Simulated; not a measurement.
**GaBN+ (singlet): one geometry, many settings**

What do other methods and options give for GaBN+ (singlet) at this geometry, and how long do they take?

Program: an electronic-structure code, Gaussian basis. Level of theory: the settings change from run to run. These are calculated values, not measurements.

38 further runs of the same task are left out: 7 for a known fault of the program, 12 that didn't finish, 19 set aside as unsound or not needed. Runs told in other sessions of the task aren't counted.

## Step 1: The system

The geometry is a PBE0/def2-TZVP stationary point (not a proven minimum) of the parent state, kept for this charge and spin. No spin-orbit coupling is included. The filled d shell of Ga may be among the frozen orbitals whatever the setting's name suggests.

3 atoms, charge 1, spin multiplicity 1.

Atoms are counted from 1 here; the program's logs count them from 0.

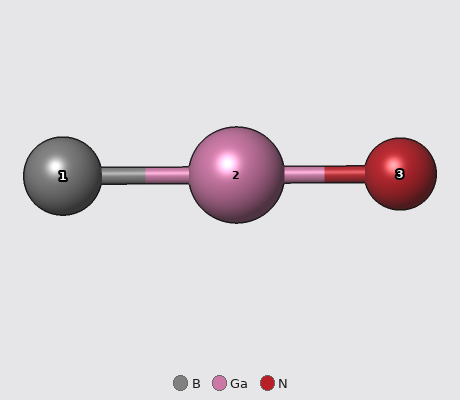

The geometry (boron grey, gallium pink, nitrogen red); atoms are numbered from 1 in the order of the file.

Coordinates:

```xyz
3

B     0.0000    0.0000    1.8774
Ga    0.0000    0.0000   -0.0364
N     0.0000    0.0000   -1.8410
```

## Step 2: CISD/cc-pVDZ

Contents of in.yaml:

```yaml
crystal:
  periodic: [false, false, false]
  atoms:
    - {symbol: B, position_ang: [0.000000, 0.000000, 1.877417]}
    - {symbol: Ga, position_ang: [0.000000, 0.000000, -0.036400]}
    - {symbol: N, position_ang: [0.000000, 0.000000, -1.841017]}
basis:
  gaussian: {orbitals: cc-pVDZ}
total_charge: 1
correlation: {active_space: {ras: {orbitals: [5, 0, 34], electrons: 10, max_holes: 2, max_particles: 2}, fixed_orbitals: true}}
accuracy: high
scf: {lower_state_search: light}
output: {forces: true}
```

Command:

```
$ dft run in.yaml --threads 1 --pin off --events-out ev --progress --plain --max-ram 2393MiB
```

What it wrote, shortened:

```text
Functional definition: HF
  name "HF"
  cite "Fock, Z. Phys. 61, 126 (1930) doi:10.1007/BF01340294"
  parent pbe
[...]
1105 factors; integrals over basis functions are off by at most 4.4e-9 eV
[...]
mean field -54470.04999720 eV, -2001.7374162712 hartree, gradient 1.3e-8 eV, S^2 0.000000; 16 other end points of the search recorded, 0 dependent functions left out
reference -54470.04999720 eV, -2001.7374162712 hartree; 21, 21 occupied and 34, 34 virtual orbitals, 1105 factors
state -54476.13332977 eV, -2001.9609746197 hartree
[...]
Total energy: -54476.13332977 eV, -2001.9609746197 hartree
Atom 0 at     0.000000     0.000000     1.877417 Å, force     0.000000    -0.000000     6.547180 eV/Å
Atom 1 at     0.000000     0.000000    -0.036400 Å, force     0.000000    -0.000000    -3.803761 eV/Å
Atom 2 at     0.000000     0.000000    -1.841017 Å, force    -0.000000     0.000000    -2.743419 eV/Å
Dipole moment:     0.000000    -0.000000     0.279966 e Å
```

Wall time 12 s (1 thread of Arm Neoverse V1, shared host).

From the report: 11,311 determinants.

## Step 3: NEVPT2(8,5)/6-31G

Contents of in.yaml:

```yaml
crystal:
  periodic: [false, false, false]
  atoms:
    - {symbol: B, position_ang: [0.000000, 0.000000, 1.877417]}
    - {symbol: Ga, position_ang: [0.000000, 0.000000, -0.036400]}
    - {symbol: N, position_ang: [0.000000, 0.000000, -1.841017]}
basis:
  gaussian: {orbitals: 6-31G, fitting: {mean_field: def2-universal-jkfit}}
total_charge: 1
correlation: {method: sc_nevpt2, electrons: outside_noble_gas, active_space: {window: {electrons: 8, orbitals: 5}}}
```

Launched as before.

What it wrote, shortened:

```text
Functional definition: HF
  name "HF"
  cite "Fock, Z. Phys. 61, 126 (1930) doi:10.1007/BF01340294"
  parent pbe
[...]
418 factors; integrals over basis functions are off by at most 1.6e-3 eV
[...]
mean field -54461.16514399 eV, -2001.4109039380 hartree, gradient 1.8e-6 eV, S^2 0.000000; 15 other end points of the search recorded, 0 dependent functions left out; unrestricted orbitals would lower it
reference -54461.16514399 eV, -2001.4109039380 hartree; 21, 21 occupied and 26, 26 virtual orbitals, 418 factors
state -54462.01972939 eV, -2001.4423093721 hartree
state -54462.01972939 eV, -2001.4423093721 hartree; corrected -54466.10012581 eV, -2001.5922611749 hartree
state -54461.82663733 eV, -2001.4352133698 hartree
state -54461.82663733 eV, -2001.4352133698 hartree; corrected -54464.63519618 eV, -2001.5384260041 hartree
state -54462.01972939 eV, -2001.4423093721 hartree; corrected -54466.10012581 eV, -2001.5922611749 hartree
the orbitals are reached from a further start. From the first start the search ends at -54461.82618156 eV, -2001.4351966205 hartree
WARN: 3 active orbitals are nearly empty or full. The corrections depend on them more than the energy does, and are more stable in an active space without them
Total energy: -54466.10012581 eV, -2001.5922611749 hartree
```

It took 8 s on 1 thread of Arm Neoverse V1, shared host.

From the report: 6 determinants; active occupations 2.00, 2.00, 2.00, 1.00, 1.00. The report marks this result as in doubt.

## Step 4: HF/6-31G*

Contents of in.yaml:

```yaml
crystal:
  periodic: [false, false, false]
  atoms:
    - {symbol: B, position_ang: [0.000000, 0.000000, 1.877417]}
    - {symbol: Ga, position_ang: [0.000000, 0.000000, -0.036400]}
    - {symbol: N, position_ang: [0.000000, 0.000000, -1.841017]}
basis:
  gaussian: {orbitals: "6-31G*"}
total_charge: 1
magnetization: {spin_polarized: true, initial_magnetization: 0}
hamiltonian: {xc: hf}
accuracy: high
scf: {lower_state_search: light}
output: {orbitals: {seedname: orbitals}}
```

The command is unchanged.

What it wrote, shortened:

```text
Functional definition: HF
  name "HF"
  cite "Fock, Z. Phys. 61, 126 (1930) doi:10.1007/BF01340294"
  parent pbe
[...]
1155 factors; integrals over basis functions are off by at most 4.1e-9 eV
[...]
mean field -54466.91242769 eV, -2001.6221127184 hartree, gradient 8.1e-8 eV, S^2 1.995521; 9 other end points of the search recorded, 0 dependent functions left out
reference -54466.91242769 eV, -2001.6221127184 hartree; 21, 21 occupied and 44, 44 virtual orbitals, 1155 factors
Total energy: -54466.91242769 eV, -2001.6221127184 hartree
```

Run time: 14 s. Hardware: 1 thread of Arm Neoverse V1, shared host.

From the report: ⟨S²⟩ of the determinant 1.996 (pure singlet: 0.00). The determinant of HF (⟨S²⟩ 2.00) is far from a pure spin state, so its energy mixes those of several spin states; that is harmless only where they are near-degenerate.

## Step 5: MRCISD+Q(2,8)/STO-3G

Contents of in.yaml:

```yaml
crystal:
  periodic: [false, false, false]
  atoms:
    - {symbol: B, position_ang: [0.000000, 0.000000, 1.877417]}
    - {symbol: Ga, position_ang: [0.000000, 0.000000, -0.036400]}
    - {symbol: N, position_ang: [0.000000, 0.000000, -1.841017]}
basis:
  gaussian: {orbitals: STO-3G, fitting: {mean_field: def2-universal-jkfit}}
total_charge: 1
correlation: {method: fic_mrcisd_q, electrons: outside_noble_gas, active_space: {window: {electrons: 2, orbitals: 8}}}
accuracy: high
scf: {lower_state_search: light}
```

Launched as before.

What it wrote, shortened:

```text
Functional definition: HF
  name "HF"
  cite "Fock, Z. Phys. 61, 126 (1930) doi:10.1007/BF01340294"
  parent pbe
[...]
418 factors; integrals over basis functions are off by at most 1.6e-2 eV
[...]
mean field -53836.10672041 eV, -1978.4404305514 hartree, gradient 2.0e-8 eV, S^2 0.000000; 18 other end points of the search recorded, 0 dependent functions left out; unrestricted orbitals would lower it
reference -53836.05846014 eV, -1978.4386570192 hartree; 21, 21 occupied and 7, 7 virtual orbitals, 418 factors
state -53838.51744763 eV, -1978.5290231425 hartree
contracted CI cycle   1: correlation 0.00000000 eV, 0.0000000000 hartree, residual 1.02e1 eV
contracted CI cycle   2: correlation -3.03560206 eV, -0.1115563179 hartree, residual 3.78e0 eV
contracted CI cycle   3: correlation -3.74040399 eV, -0.1374573114 hartree, residual 1.68e0 eV
contracted CI cycle   4: correlation -3.87561426 eV, -0.1424261970 hartree, residual 9.14e-1 eV
[...]
contracted CI cycle  22: correlation -3.55334815 eV, -0.1305831360 hartree, residual 2.11e-6 eV
contracted CI cycle  23: correlation -3.55334815 eV, -0.1305831360 hartree, residual 9.61e-7 eV
contracted CI cycle  24: correlation -3.55334815 eV, -0.1305831360 hartree, residual 4.03e-7 eV
contracted CI cycle  25: correlation -3.55334815 eV, -0.1305831360 hartree, residual 1.48e-7 eV
contracted CI cycle  26: correlation -3.55334815 eV, -0.1305831360 hartree, residual 6.51e-8 eV
contracted CI cycle  27: correlation -3.55334815 eV, -0.1305831360 hartree, residual 3.17e-8 eV
state -53837.77157365 eV, -1978.5016127793 hartree; corrected -53842.48640675 eV, -1978.6748796998 hartree
state -53838.51744763 eV, -1978.5290231425 hartree; corrected -53843.51880738 eV, -1978.7128197233 hartree
the orbitals are reached from a further start. From the first start the search ends at -53836.17831108 eV, -1978.4430614600 hartree
WARN: part of the search for orbitals was left unfinished (see `second_try_failure`), so a lower minimum may have been missed
Total energy: -53843.51880738 eV, -1978.7128197233 hartree
```

Run time: 13 s. Hardware: 1 thread of Arm Neoverse V1, shared host; peak memory 0.26 GiB.

From the report: 30 determinants; active occupations 1.00, 1.00, 0.00, 0.00, 0.00, 0.00, 0.00, 0.00. The report marks this result as in doubt.

## Step 6: CCSD(T)/def2-SVP

Contents of in.yaml:

```yaml
crystal:
  periodic: [false, false, false]
  atoms:
    - {symbol: B, position_ang: [0.000000, 0.000000, 1.877417]}
    - {symbol: Ga, position_ang: [0.000000, 0.000000, -0.036400]}
    - {symbol: N, position_ang: [0.000000, 0.000000, -1.841017]}
basis:
  gaussian: {orbitals: def2-SVP}
total_charge: 1
magnetization: {spin_polarized: false}
hamiltonian: {xc: {name: PBE}}
correlation: {method: ccsd_t, electrons: valence}
```

Same command.

What it wrote, shortened:

```text
Functional definition: PBE
  name "PBE"
  cite "Perdew, Burke & Ernzerhof, Phys. Rev. Lett. 77, 3865 (1996) doi:10.1103/PhysRevLett.77.3865"
  parent pbe
[...]
603 factors; integrals over basis functions are off by at most 1.1e-3 eV
[...]
mean field -54507.25088191 eV, -2003.1045235686 hartree, gradient 6.2e-6 eV, S^2 0.000000; 11 other end points of the search recorded, 0 dependent functions left out; unrestricted orbitals would lower it
[...]
unrestricted determinant -54464.65666959 eV, -2001.5392151371 hartree, S^2 1.9245
11 core orbitals not correlated: weight in the atoms' cores, before any rotation towards them, 1.000 or more for the frozen orbitals, at most 0.000 for the correlated occupied ones
reference -54456.21047194 eV, -2001.2288230987 hartree; 10, 10 occupied and 39, 39 virtual orbitals, 603 factors
second order -23.26468252 eV of doubles, -1.76703951 eV of singles
cycle   1  -12.32575051 eV  change     6.1e0 eV  update   4.7e-1
[...]
cycle  46  -16.59812311 eV  change   -5.4e-6 eV  update   1.3e-6
perturbative correction -3.90238460 eV, -0.1434099890 hartree
WARN: the results are in doubt because among natural orbitals the method converges to other amplitudes
Total energy: -54476.71097966 eV, -2001.9822028614 hartree
In doubt: among natural orbitals the method converges to other amplitudes
```

It took 14 s on 1 thread of Arm Neoverse V1, shared host.

From the report: correlation -20.5005 eV; T1 0.092; largest double amplitude 0.62. The orbitals are Kohn-Sham ones, so correlation energy and T1 don't compare with those on Hartree-Fock orbitals. Mind the lines of doubt at the end of the log.

## Step 7: CCSD on RHF/6-31G

in.yaml: that of step 6 with these lines changed.

```diff
@@ -7,6 +7,5 @@
 basis:
-  gaussian: {orbitals: def2-SVP}
+  gaussian: {orbitals: 6-31G}
 total_charge: 1
 magnetization: {spin_polarized: false}
-hamiltonian: {xc: {name: PBE}}
-correlation: {method: ccsd_t, electrons: valence}
+correlation: {method: ccsd, electrons: outside_noble_gas}
```

Same command.

What it wrote, shortened:

```text
Functional definition: HF
  name "HF"
  cite "Fock, Z. Phys. 61, 126 (1930) doi:10.1007/BF01340294"
  parent pbe
[...]
511 factors; integrals over basis functions are off by at most 2.8e-4 eV
[...]
mean field -54461.16974099 eV, -2001.4110728746 hartree, gradient 7.6e-6 eV, S^2 0.000000; 14 other end points of the search recorded, 0 dependent functions left out; unrestricted orbitals would lower it
[...]
determinant -54461.16974099 eV, -2001.4110728746 hartree, with singles and doubles -54466.12368016 eV, -2001.5931267811 hartree
determinant -54459.19066807 eV, -2001.3383432864 hartree, with singles and doubles -54464.81705731 eV, -2001.5451092773 hartree
determinant -54458.91288326 eV, -2001.3281348830 hartree, with singles and doubles -54466.10076160 eV, -2001.5922845395 hartree
determinant -54458.57928795 eV, -2001.3158754811 hartree, with singles and doubles -54462.96998190 eV, -2001.4772305080 hartree
[...]
determinant -54458.57928795 eV, -2001.3158754811 hartree, with singles and doubles -54462.97192518 eV, -2001.4773019222 hartree
[...]
unrestricted determinant -54465.07775581 eV, -2001.5546897705 hartree, S^2 1.9931
16 core orbitals not correlated: weight in the atoms' cores, before any rotation towards them, 0.966 or more for the frozen orbitals, at most 0.025 for the correlated occupied ones
reference -54458.91288326 eV, -2001.3281348830 hartree; 5, 5 occupied and 26, 26 virtual orbitals, 511 factors
second order -4.72944977 eV of doubles, -0.00000000 eV of singles
cycle   1  -8.40464046 eV  change   -9.3e-7 eV  update   2.8e-6
[...]
cycle   5  -8.40465095 eV  change   -2.1e-6 eV  update   9.5e-7
WARN: in the space of 8 natural orbitals, full CI finds another state of this spin 0.492 eV below this run's state, or below the method's energy where it doesn't find this run's state
WARN: the results are in doubt because among natural orbitals full CI differs from the method by -0.359 eV
Total energy: -54467.31753422 eV, -2001.6370001087 hartree
In doubt: among natural orbitals full CI differs from the method by -0.359 eV
```

Run time: 13 s. Hardware: 1 thread of Arm Neoverse V1, shared host.

From the report: correlation -8.4047 eV; T1 0.322; largest double amplitude 0.38. Mind the lines of doubt at the end of the log.

## Step 8: MRCISD+Q(relaxed)(4,7)/STO-3G

in.yaml: that of step 7 with these lines changed.

```diff
@@ -7,5 +7,4 @@
 basis:
-  gaussian: {orbitals: 6-31G}
+  gaussian: {orbitals: STO-3G}
 total_charge: 1
-magnetization: {spin_polarized: false}
-correlation: {method: ccsd, electrons: outside_noble_gas}
+correlation: {method: fic_mrcisd_q_relaxed, electrons: all, active_space: {window: {electrons: 4, orbitals: 7}}}
```

Same command.

What it wrote, shortened:

```text
Functional definition: HF
  name "HF"
  cite "Fock, Z. Phys. 61, 126 (1930) doi:10.1007/BF01340294"
  parent pbe
[...]
306 factors; integrals over basis functions are off by at most 2.5e-4 eV
[...]
mean field -53836.09440780 eV, -1978.4399780713 hartree, gradient 2.0e-6 eV, S^2 0.000000; 18 other end points of the search recorded, 0 dependent functions left out; unrestricted orbitals would lower it
reference -53836.04609821 eV, -1978.4382027265 hartree; 21, 21 occupied and 7, 7 virtual orbitals, 306 factors
state -53841.24660036 eV, -1978.6293176556 hartree
contracted CI cycle   1: correlation 0.00000000 eV, 0.0000000000 hartree, residual 1.11e1 eV
contracted CI cycle   2: correlation -2.72036895 eV, -0.0999717151 hartree, residual 4.12e0 eV
contracted CI cycle   3: correlation -3.24154849 eV, -0.1191247098 hartree, residual 2.53e0 eV
[...]
contracted CI cycle  11: correlation -3.51741928 eV, -0.1292627742 hartree, residual 9.05e-2 eV
contracted CI cycle  12: correlation -3.51768859 eV, -0.1292726715 hartree, residual 7.67e-2 eV
contracted CI cycle  13: correlation -3.51784291 eV, -0.1292783424 hartree, residual 5.68e-2 eV
contracted CI cycle  14: correlation -3.51792792 eV, -0.1292814665 hartree, residual 3.93e-2 eV
contracted CI cycle  15: correlation -3.51796694 eV, -0.1292829004 hartree, residual 2.27e-2 eV
contracted CI cycle  16: correlation -3.51797949 eV, -0.1292833616 hartree, residual 1.24e-2 eV
contracted CI cycle  17: correlation -3.51798348 eV, -0.1292835084 hartree, residual 7.43e-3 eV
contracted CI cycle  18: correlation -3.51798491 eV, -0.1292835609 hartree, residual 4.50e-3 eV
contracted CI cycle  19: correlation -3.51798541 eV, -0.1292835794 hartree, residual 2.59e-3 eV
state -53841.24660036 eV, -1978.6293176556 hartree; corrected -53845.52731802 eV, -1978.7866311278 hartree
Total energy: -53845.52731802 eV, -1978.7866311278 hartree
```

Wall time 6.5 s (1 thread of Arm Neoverse V1, shared host).

From the report: 220 determinants; active occupations 1.51, 1.00, 0.99, 0.48, 0.01, 0.01, 0.00.

## Step 9: BCCD on UHF/cc-pVDZ

Contents of in.yaml:

```yaml
crystal:
  periodic: [false, false, false]
  atoms:
    - {symbol: B, position_ang: [0.000000, 0.000000, 1.877417]}
    - {symbol: Ga, position_ang: [0.000000, 0.000000, -0.036400]}
    - {symbol: N, position_ang: [0.000000, 0.000000, -1.841017]}
basis:
  gaussian: {orbitals: cc-pVDZ}
total_charge: 1
magnetization: {spin_polarized: true, initial_magnetization: 0}
correlation: {method: bccd, electrons: outside_noble_gas}
scf: {omitted_lower_state_checks: [cluster_reference]}
```

Same command.

What it wrote, shortened:

```text
Functional definition: HF
  name "HF"
  cite "Fock, Z. Phys. 61, 126 (1930) doi:10.1007/BF01340294"
  parent pbe
[...]
593 factors; integrals over basis functions are off by at most 9.5e-4 eV
[...]
mean field -54473.91484876 eV, -2001.8794469461 hartree, gradient 5.9e-6 eV, S^2 1.997229; 23 other end points of the search recorded, 0 dependent functions left out
16 core orbitals not correlated: weight in the atoms' cores, before any rotation towards them, 0.930 or more for the frozen orbitals, at most 0.067 for the correlated occupied ones
reference -54473.91484876 eV, -2001.8794469461 hartree; 5, 5 occupied and 34, 34 virtual orbitals, 593 factors
second order -4.24870190 eV of doubles, -0.00000000 eV of singles
cycle   1  -4.90837113 eV  change   -6.6e-1 eV  update   7.8e-2
[...]
cycle  22  -5.24490913 eV  change    1.5e-6 eV  update   4.1e-6
Total energy: -54479.15975788 eV, -2002.0721938015 hartree
Checks for a lower state left out: cluster_reference
```

Run time: 18 s. Hardware: 1 thread of Arm Neoverse V1, shared host.

From the report: ⟨S²⟩ of the determinant 1.997 (pure singlet: 0.00); correlation -5.2449 eV; largest double amplitude 0.06. The determinant of BCCD (⟨S²⟩ 2.00) is far from a pure spin state, so its energy mixes those of several spin states; that is harmless only where they are near-degenerate.

## Step 10: HF/def2-SVP

Contents of in.yaml:

```yaml
crystal:
  periodic: [false, false, false]
  atoms:
    - {symbol: B, position_ang: [0.000000, 0.000000, 1.877417]}
    - {symbol: Ga, position_ang: [0.000000, 0.000000, -0.036400]}
    - {symbol: N, position_ang: [0.000000, 0.000000, -1.841017]}
basis:
  gaussian: {orbitals: def2-SVP, point_charges: [{charge: 0.50, position_ang: [2.850, 0.888, -0.327]}]}
total_charge: 1
magnetization: {spin_polarized: true, initial_magnetization: 0}
hamiltonian: {xc: hf}
accuracy: high
scf: {lower_state_search: full}
output: {forces: true, orbitals: {seedname: orbitals}}
```

The command is unchanged.

What it wrote, shortened:

```text
Functional definition: HF
  name "HF"
  cite "Fock, Z. Phys. 61, 126 (1930) doi:10.1007/BF01340294"
  parent pbe
[...]
1131 factors; integrals over basis functions are off by at most 4.7e-9 eV
[...]
mean field -54463.65209748 eV, -2001.5022977930 hartree, gradient 6.9e-8 eV, S^2 1.990249; 16 other end points of the search recorded, 0 dependent functions left out
[...]
reference -54463.65209748 eV, -2001.5022977930 hartree; 21, 21 occupied and 39, 39 virtual orbitals, 1131 factors
Total energy: -54463.65209748 eV, -2001.5022977930 hartree
Atom 0 at     0.000000     0.000000     1.877417 Å, force     0.085464     0.026629     2.183181 eV/Å
Atom 1 at     0.000000     0.000000    -0.036400 Å, force    -0.883032    -0.275134    -0.353394 eV/Å
Atom 2 at     0.000000     0.000000    -1.841017 Å, force     0.130085     0.040532    -1.736748 eV/Å
Dipole moment:    -0.167884    -0.052309     0.777981 e Å
```

Wall time 17 s (1 thread of Arm Neoverse V1, shared host).

From the report: ⟨S²⟩ of the determinant 1.990 (pure singlet: 0.00). The determinant of HF (⟨S²⟩ 1.99) is far from a pure spin state, so its energy mixes those of several spin states; that is harmless only where they are near-degenerate.

## Step 11: The runs in one table

 † marks a result that the program doubts.

```tsv
level	correlated	functions	energy (eV)	time
CISD/cc-pVDZ	outside noble gas	55	-54476.1333	12 s
NEVPT2(8,5)/6-31G †	outside noble gas	47	-54466.1001	8 s
HF/6-31G*		65	-54466.9124	14 s
MRCISD+Q(2,8)/STO-3G †	outside noble gas	28	-53843.5188	13 s
CCSD(T)/def2-SVP (on PBE orbitals) †	valence	60	-54476.7110	14 s
CCSD on RHF/6-31G †	outside noble gas	47	-54467.3175	13 s
MRCISD+Q(relaxed)(4,7)/STO-3G	all	28	-53845.5273	6.5 s
BCCD on UHF/cc-pVDZ	outside noble gas	55	-54479.1598	18 s
HF/def2-SVP (beside a point charge)		60	-54463.6521	17 s
```

## Step 12: Results

| quantity | value |
| --- | --- |
| runs | 9 |
| quickest | MRCISD+Q(relaxed)(4,7)/STO-3G, 6.5 s |
| slowest | BCCD on UHF/cc-pVDZ, 18 s |

In words: Total energies in different bases, with other cores or another treatment of relativity can't be set against each other. «valence» and «outside noble gas» are the program's key words; the logs give how many orbitals each freezes, and for Ga to Kr the 3d shell needn't follow the word's plain sense. BCCD on UHF/cc-pVDZ took 3 times as long as MRCISD+Q(relaxed)(4,7)/STO-3G; the jobs differ in more than the method.
